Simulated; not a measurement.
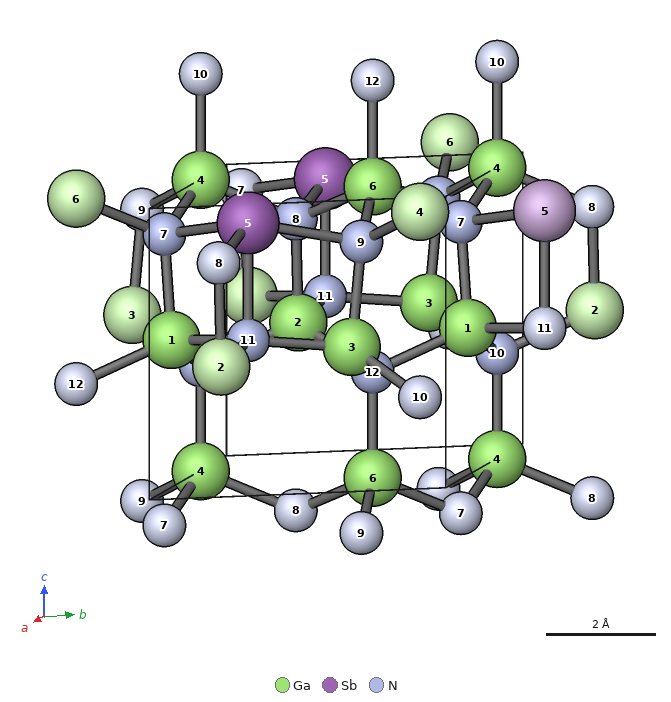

*The structure (ball-and-stick view of the cell of the calculation, set on other vectors, seen slightly off an axis; neighbours outside the cell are drawn fainter; atoms are numbered from 1 in the order of the input). An atom can appear more than once, as a periodic image.*

Near neighbours in the periodic cell (some may lie outside the picture): Ga has 4 N at 1.92 to 1.98 Å; Sb has 4 N at 2.18 to 2.20 Å; N has 3 Ga at 1.92 to 1.98 Å and 1 Sb at 2.18 to 2.20 Å; N has 4 Ga at 1.97 to 1.98 Å.

**Single-point calculation of Ga5SbN6**

The run: single-point calculation of Ga5SbN6 (12 atoms in the cell). Method and program: DFT r2SCAN, scalar-relativistic, plane waves, PAW, no spin polarisation.

The structure derives from a Materials Project entry. It belongs to a series of runs on one base structure; here: band edges sought over the zone. Figures and captions count atoms from 1; the log counts them from 0 in places.

**Input**
```yaml
crystal:
  lattice:
    - [0.0, 0.0, 5.4107870686]
    - [-1.0e-10, 5.6495491322, 0.0]
    - [-4.8926530684, -2.8247745662, 0.0]
  atoms:
    - { symbol: Ga, position: [0.4969303817, 0.3333333333, 0.3493143784] }
    - { symbol: Ga, position: [0.4969303817, 0.9840189549, 0.6506856216] }
    - { symbol: Ga, position: [0.4969303817, 0.6826477118, 1.0] }
    - { symbol: Ga, position: [0.9977093013, 0.6666666667, 0.6666666667] }
    - { symbol: Sb, position: [0.9369615082, 0.3333333333, 1.0] }
    - { symbol: Ga, position: [0.9977093013, 1.0, 0.3333333333] }
    - { symbol: "N", position: [0.856779637, 0.3333333333, 0.3820567247] }
    - { symbol: "N", position: [0.856779637, 0.9512766086, 0.6179432753] }
    - { symbol: "N", position: [0.856779637, 0.715390058, 1.0] }
    - { symbol: "N", position: [0.3611965491, 0.6666666667, 0.6666666667] }
    - { symbol: "N", position: [0.5340967351, 0.3333333333, 1.0] }
    - { symbol: "N", position: [0.3611965491, 1.0, 0.3333333333] }
basis:
  ecutwfc: 500
kpoints:
  mp_grid: { grid: [6, 6, 6] }
  band_path: { path: [VBM, CBM], npoints: 2 }
hamiltonian:
  xc: r2scan
scf:
  occupations: { method: gaussian, width: 0.02 }
output:
  forces: true
  stress: true
  eigenvalues: true
checkpoint:
  read: start.run
  write: ck
  compress: false
  write_wavefunctions: false
  write_every: 100000
```

Launch command:
```bash
dft run input.yaml --threads 2 --pin off --max-ram 5120MiB --backend cpu --events-out ev --progress --plain --runs-dir out
```

**What the program printed**
```
Engine: dft, aarch64-unknown-linux-gnu
Pseudopotentials: kind: paw
Pseudopotential: Ga, paw, valence charge 13, recommended cutoff 500 eV (meta_gga), Ga.paw
Pseudopotential: Sb, paw, valence charge 15, recommended cutoff 500 eV (meta_gga), Sb.paw
Pseudopotential: N, paw, valence charge 5, recommended cutoff 500 eV (meta_gga), N.paw
Functional definition: r2SCAN
  parameter k0 = 0.174
  parameter k1 = 0.065
  parameter a1 = 4.9479
  exchange = r2scan_x(k0 = k0, k1 = k1, a1 = a1)
  correlation = r2scan_c
Crystal: 12 atoms, lattice volume = 149.561 Å³
Basis set: ecut = 500 eV, 3817 PW (Γ), exchange–correlation on 160×180×180 points (64 copies of the dense FFT grid, shifted against one another)
Bands: 67, of which v1, the nominal top of the filled ones, is band 55 counted from 1 (54 counted from 0)
Symmetry: 6 space group operations
Space group: P31m (ITA 157), of the structure as read, at distance tolerance 5.3e-5 Å
k-points: 34 of 216 (time reversal used)
Non-local potential: Ga, projectors of the file, l = 0: 2, l = 1: 2, l = 2: 3, l = 3: 1
Non-local potential: Sb, projectors of the file, l = 0: 2, l = 1: 2, l = 2: 2, l = 3: 2
Non-local potential: N, projectors of the file, l = 0: 2, l = 1: 2, l = 2: 1
PAW form: soft (Blöchl's): semilocal exchange-correlation on the pseudo side does not see the compensation charge
PAW frozen core: Ga, regenerated for the run's functional (the file was generated under x = pbe(κ = 0.804, μ = 0.2195149727645171), c = pbe(β = 0.06672455060314922))
PAW frozen core: Sb, regenerated for the run's functional (the file was generated under x = pbe(κ = 0.804, μ = 0.2195149727645171), c = pbe(β = 0.06672455060314922))
PAW frozen core: N, regenerated for the run's functional (the file was generated under x = pbe(κ = 0.804, μ = 0.2195149727645171), c = pbe(β = 0.06672455060314922))
PAW one-centre angular grid: Ga, 590 points (default); XC on 160 Gauss nodes
PAW one-centre angular grid: Sb, 590 points (default); XC on 160 Gauss nodes
PAW one-centre angular grid: N, 302 points (default); XC on 160 Gauss nodes
Initial density: read from a saved state, or passed on in memory by an earlier SCF of this step, an earlier step, the calling program or the single point that the run made first
Initial wavefunctions: pseudopotential atomic-orbital guess
Functional: x = r2scan, c = r2scan; τ floored in thin density (d = 2e-4 eV/Å³)
iter 1 solved again at ethr=7.13e-8 eV; its pass at ethr=3.10e-3 eV (dr2=7.84e-5 eV) is discarded
SCF iter   1: F=—  HF=-27763.576000 eV  |F-HF|=—  |Δ(HF+E_count)|=         —  Δρ=1.29e-6  dr2=1.78e-9  dr2_τ=2.52e-10  ethr=7.13e-8  ⟨swp⟩=3.1  Hψ=15359  notcnv=0
eigensolver tolerance schedule: the retry pair's looser diagonalisation over-reported the residual by 44080.95 of it (diagonalisation noise at an unbounded share of the residual, at the tolerance the schedule requests for it); recorded, not acted on — ethr = c·dr2/N_el stays at c = 1.0e-1
preconditioner: auto → Resta (q_TF=auto, 2.592 Å⁻¹)  ε∞=4.1  [insulator: Δε(μ)=2.073 eV  Ē_g=18.086 eV  σ=0.020 eV  W_gap=1.00  n_scr=46 (ndim 8)  ℏωp=31.8 eV  f_vac=0.009  D(μ)=0.00/eV (n_scr^D=0)  ε∞_Penn≈4.1]
SCF iter   2: F=-27763.576000 eV  HF=-27763.576000 eV  |F-HF|=8.33e-10  |Δ(HF+E_count)|=   2.15e-7  Δρ=9.69e-7  dr2=1.24e-9  dr2_τ=3.04e-10  ethr=1.62e-12  ⟨swp⟩=7.6  Hψ=9695  notcnv=0
SCF 1 converged in 2 iterations: F = -27763.576000 eV  dr2 = 1.24e-9
  greatest PAW one-centre occupation: 0.995 electrons in one spin orbital (limit 2), on the Ga atom at site 5 (counted from 0), in its partial waves of l = 2
NSCF: frozen V_eff on 34 k-points
NSCF: frozen V_eff on 34 k-points
NSCF: frozen V_eff on 34 k-points
NSCF: frozen V_eff on 34 k-points
NSCF: frozen V_eff on 6 k-points
NSCF: frozen V_eff on 23 k-points
NSCF: frozen V_eff on 9 k-points
NSCF: frozen V_eff on 4 k-points
NSCF: frozen V_eff on 11 k-points
NSCF: frozen V_eff on 11 k-points
NSCF: frozen V_eff on 8 k-points
NSCF: frozen V_eff on 20 k-points
NSCF: frozen V_eff on 6 k-points
NSCF: frozen V_eff on 1 k-points
NSCF: frozen V_eff on 3 k-points
SCF converged after 2 iterations
Free energy (F): -27763.576000 eV
Harris-Foulkes:  -27763.576000 eV  (|F-HF|=8.33e-10)
Internal energy: -27763.576000 eV  (E = F + TS)
E sigma→0 (E₀):  -27763.576000 eV
Fermi energy:    11.473422 eV
--- Per-component energies (eV) ---
  E_band       = -247.913168
  E_kinetic    = 1571.577248
  E_local      = -11740.595679  (includes V_loc(G=0)·N_el)
  E_nonlocal   = 2792.940858
  E_hartree    = 5386.124967
  E_xc         = -794.759948
  E_vxc        = -903.905785  (∫ρ·V_xc dr)
  E_paw        = -15418.953350  (= ΣΔE_a)
  E_vpaw       = -2791.051854  (= ΣTr[D̂ρ^β])
  E_aug_tail   = -0.000106  (compensation charges beyond the density's cutoff)
  E_vtau       = 50.872124  (kinetic-family band-sum trace: ∫τ·v_τ [+ j·A + Jᵃ·Aᵃ] dr)
  E_ewald      = -9556.973290
  E_core_change = -2.936700  (= ΣΔE_core)
  E_smearing   = -0.000000  (= −TS)
  E_closure    = -0.000000  (closes the sum)
  Σ components = -27763.576000   (vs F -27763.576000, Δ=0.00e0)
--- Forces (eV/Å), atoms counted from 1 ---
  atom   1  Ga     0.00124299     0.00071764     0.00048656
  atom   2  Ga    -0.00124299     0.00071764     0.00048656
  atom   3  Ga     0.00000000    -0.00143528     0.00048656
  atom   4  Ga    -0.00000000    -0.00000000     0.00126314
  atom   5  Sb     0.00000000    -0.00000000    -0.00013669
  atom   6  Ga     0.00000000     0.00000000     0.00126314
  atom   7  N      0.00129588     0.00074818    -0.00129251
  atom   8  N     -0.00129588     0.00074818    -0.00129251
  atom   9  N      0.00000000    -0.00149635    -0.00129251
  atom  10  N     -0.00000000    -0.00000000    -0.00096667
  atom  11  N      0.00000000     0.00000000     0.00193195
  atom  12  N      0.00000000     0.00000000    -0.00096667
  max |Σ_I F_I| component: 2.97e-5 eV/Å
--- Stress (GPa, compression-positive) ---
       -0.004337       0.000000      -0.000000
        0.000000      -0.004337      -0.000000
       -0.000000       0.000000       0.028692
  P = ⅓ Tr σ = 0.0067 GPa (0.067 kbar)
--- Band table (eV; the first three rows and the last of 34) ---
  k-point 0: bands = ["-19.5097", "-19.5097", "-19.3689", "-19.3689", "-19.3463", "-7.4875", "-6.4250", "-6.3137", "-6.1177", "-6.1177", "-5.9663", "-4.6636", "-4.6636", "-4.5631", "-4.5631", "-4.5472", "-4.5033", "-4.5033", "-4.4943", "-4.4520", "-4.4520", "-4.4450", "-4.4378", "-4.4378", "-4.3258", "-4.3258", "-4.2825", "-4.1711", "-4.1711", "-4.1579", "-4.1579", "-3.2539", "-3.1375", "-2.8598", "-2.8470", "-2.8470", "1.8647", "2.8837", "3.3215", "3.6018", "3.6018", "4.0257", "4.0257", "6.0193", "6.0537", "6.1023", "6.1023", "6.6515", "6.6515", "7.9685", "7.9685", "8.7661", "9.1383", "9.1383", "9.6975", "12.5515", "14.2222", "14.2222", "15.2374", "16.4362", "16.4362", "16.9107", "17.0900", "17.0900", "17.8407", "18.2458", "18.2458"]
  k-point 1: bands = ["-19.5097", "-19.5095", "-19.3689", "-19.3689", "-19.3462", "-7.3948", "-6.4278", "-6.3404", "-6.1634", "-6.1256", "-5.9467", "-4.6520", "-4.6485", "-4.5654", "-4.5580", "-4.5468", "-4.5160", "-4.5080", "-4.4926", "-4.4679", "-4.4505", "-4.4415", "-4.4325", "-4.4224", "-4.3206", "-4.3153", "-4.2866", "-4.1856", "-4.1818", "-4.1484", "-4.1451", "-3.3999", "-3.1637", "-3.1255", "-2.7874", "-2.6820", "1.8188", "2.7788", "3.0481", "3.7350", "3.9176", "4.3764", "4.4440", "5.4430", "5.6429", "6.4033", "6.5718", "6.9572", "7.0989", "7.3535", "7.8161", "8.3213", "8.8628", "9.0619", "10.2512", "12.6439", "14.3093", "14.4320", "15.3514", "16.0233", "16.1303", "16.6740", "16.9356", "17.0948", "17.4266", "18.1398", "18.3945"]
  k-point 2: bands = ["-19.5097", "-19.5093", "-19.3690", "-19.3689", "-19.3460", "-7.1459", "-6.5143", "-6.3949", "-6.2213", "-6.1404", "-5.9224", "-4.6259", "-4.6085", "-4.5705", "-4.5475", "-4.5451", "-4.5296", "-4.5145", "-4.4925", "-4.4836", "-4.4535", "-4.4399", "-4.4185", "-4.3950", "-4.3103", "-4.3011", "-4.2799", "-4.2031", "-4.1920", "-4.1388", "-4.1305", "-3.7936", "-3.3696", "-3.0209", "-2.8032", "-2.6337", "1.7561", "2.7120", "2.9957", "3.8409", "4.3681", "4.6789", "5.1088", "5.3931", "5.6568", "6.1289", "6.5900", "7.0310", "7.3386", "7.4514", "7.7157", "7.8957", "8.6741", "8.7952", "10.4337", "13.0704", "14.2794", "14.5597", "14.8815", "15.6406", "15.9313", "16.0667", "16.6051", "16.9766", "17.4183", "18.0069", "18.3912"]
  k-point 33: bands = ["-19.5094", "-19.5094", "-19.3691", "-19.3691", "-19.3447", "-6.7156", "-6.4238", "-6.4238", "-6.2671", "-6.2671", "-5.9236", "-4.6041", "-4.6041", "-4.5809", "-4.5509", "-4.5219", "-4.5219", "-4.5122", "-4.4871", "-4.4871", "-4.4410", "-4.4313", "-4.4313", "-4.3225", "-4.3225", "-4.3160", "-4.2580", "-4.1763", "-4.1763", "-4.1126", "-3.9067", "-3.6959", "-3.6959", "-3.5228", "-3.5228", "-2.8387", "1.4272", "3.5215", "3.5215", "3.9305", "3.9305", "3.9534", "6.3907", "6.3907", "6.6509", "6.9963", "6.9963", "7.1540", "7.1540", "7.5127", "7.6370", "8.0105", "8.0105", "8.3730", "9.7857", "13.1746", "13.1746", "13.5157", "14.3656", "14.3656", "14.9379", "16.5222", "16.5222", "16.9376", "17.5533", "17.5533", "18.3861"]
```

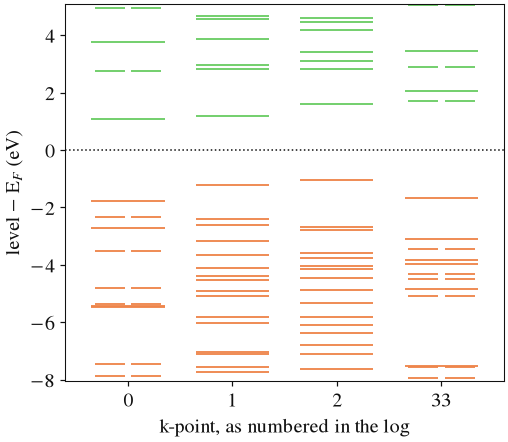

*Kohn–Sham levels near the Fermi level (dotted) at the few k-points that the log prints; levels within 0.02 eV of each other stand side by side.*

Among these points the highest filled and lowest empty levels are 2.12 eV apart; the gap on the full mesh, 2.07 eV, has an edge at a point that isn't printed.

**Key numbers**

| quantity | value |
| --- | --- |
| outcome | converged |
| space group (tolerance 0.01 Å) | P31m (157) |
| electrons treated | 110 |
| free energy | −27763.5760 eV |
| Fermi energy | 11.473 eV |
| gap on the k-point mesh | 2.07 eV |
| gap on the band path | 2.06 eV |
| pressure | 0.01 GPa |
| largest force (length of the vector) | 0.002 eV/Å |
| hardware | 2 threads of Arm Neoverse V2, 24 GiB of memory available, shared host |
| wall time | 2.2 min (CPU time 4.4 min) |
| peak memory | 0.83 GiB |
